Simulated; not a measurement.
# Structure of SiO₂

SiO₂ (space group P3₂21, No. 154); a = 4.866 Å and c = 5.365 Å. Cell and atoms were relaxed with LDA.

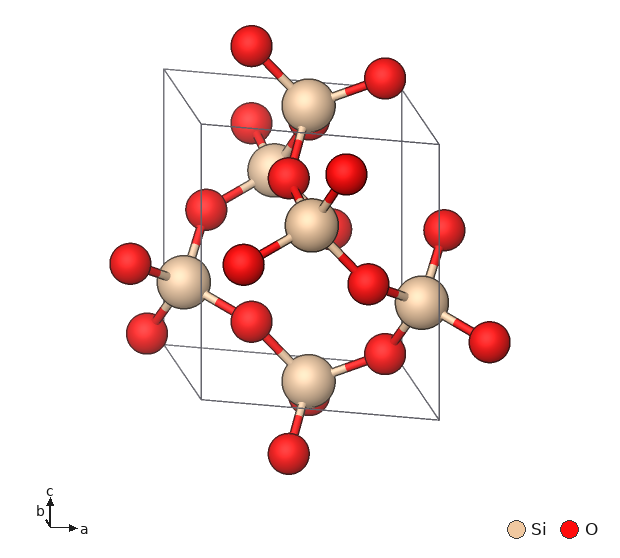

The frame is the conventional cell. Atoms beyond the cell are drawn where they complete the neighbours of those inside.

Around each Si lie four O, at the corners of a tetrahedron, 1.61 Å away. The SiO₄ tetrahedra share corners with one another. Each O is bound to two Si. The bonds link all atoms into one three-dimensional net.

With 3 formula units in a cell of 110.0 Å³ the density is 2.72 g/cm³.

Measured cost: 14 s on 8 threads of Arm Neoverse V1, shared host (cell relaxation, LDA, SiO2, 9 atoms, k-mesh 6×6×4, cutoff 420 eV).
